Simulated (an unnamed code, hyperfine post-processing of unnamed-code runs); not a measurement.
# Reading the 7Li spectrum of Li2MnP2O7

Calculated values: DFT, PBEsol+U, plane-wave PAW, default files (PAW set soft_2), collinear spin, scalar-relativistic (unnamed code), contact and point-dipole shifts scaled to 340 K with Θ = 0 K (a pure Curie law); spin-only moments, above the ordering temperature.

```
Mn P O Li
1.0
     6.81645    0.00000    0.00000
     0.00233    7.25517    0.00000
     3.40544    3.62613    6.53423
Mn P O Li
2 4 14 4
Direct
  0.99951 0.99941 0.99974
  0.00055 0.49909 0.00026
  0.20321 0.63764 0.22466
  0.57231 0.13793 0.22453
  0.42770 0.86244 0.77547
  0.79680 0.36232 0.77534
  0.93024 0.19169 0.76639
  0.30271 0.04166 0.76674
  0.06979 0.45814 0.23357
  0.69745 0.30822 0.23328
  0.30243 0.69219 0.76676
  0.93100 0.54086 0.76694
  0.06899 0.80782 0.23311
  0.69743 0.95881 0.23321
  0.33238 0.05865 0.38312
  0.28460 0.55870 0.38335
  0.71542 0.44213 0.61665
  0.66762 0.94158 0.61687
  0.41938 0.74991 0.00011
  0.58063 0.25013 0.99989
  0.23516 0.23547 0.52939
  0.76469 0.26483 0.47066
  0.23529 0.73535 0.52970
  0.76473 0.76503 0.47025
```

7Li MAS at 11.7 T (193.6 MHz), 60 kHz, 340 K; contact and dipolar shift alone, no orbital or quadrupolar part; lines under 1.5 % of the strongest are left out. NMR lines, with heights relative to the strongest:

| position (ppm) | intensity |
| --- | --- |
| -1123.3 | 5.0 |
| -813.4 | 29 |
| -503.5 | 100 |
| -193.6 | 89 |
| 116.3 | 49 |
| 426.1 | 11 |
| 736.0 | 51 |
| 1045.9 | 34 |
| 1355.8 | 27 |
| 1665.7 | 10 |
| 1975.6 | 3.6 |

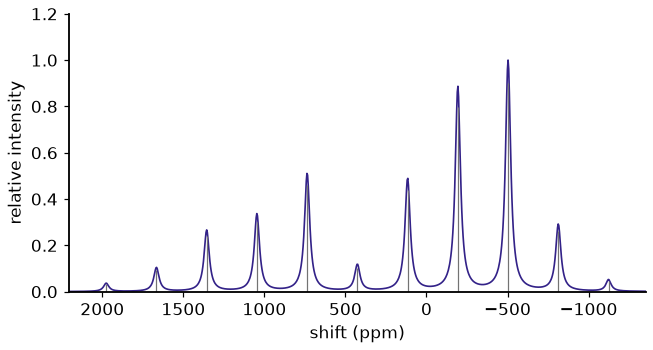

The NMR spectrum, broadened with Lorentzians of width 39 ppm; bars mark the lines.

Q: Find the isotropic shifts among the lines and assign them to the Li sites.

Sidebands are spaced by 310 ppm (the spinning rate over the resonance of 193.6 MHz). An isotropic line need not be the tallest: it is the area-weighted centre of its own family of sidebands, and the one that stays put when the rate is changed. Isotropic shifts: 116 ppm for atom 21 and the 3 atoms equivalent to it (1 Mn through links of 96° (2)), reduced anisotropy 1624 ppm.

Run time: 2.5 min on 4 threads of Arm Neoverse V1, shared host (unnamed code, SCF and fields at the nuclei, PBEsol+U, spin-polarised, Li2MnP2O7, 24 atoms, k-mesh 4×4×4, cutoff 420 eV).

[Logs are printed without paths, hosts, clocks, repeated set-up lines and the standing remarks that a program may print on its own settings, such as how far it seeks lower states.]

[Hosts, paths, dates, database ids (printed as entryN), source tags and the programs' standing remarks are cut or masked in the printed files.]
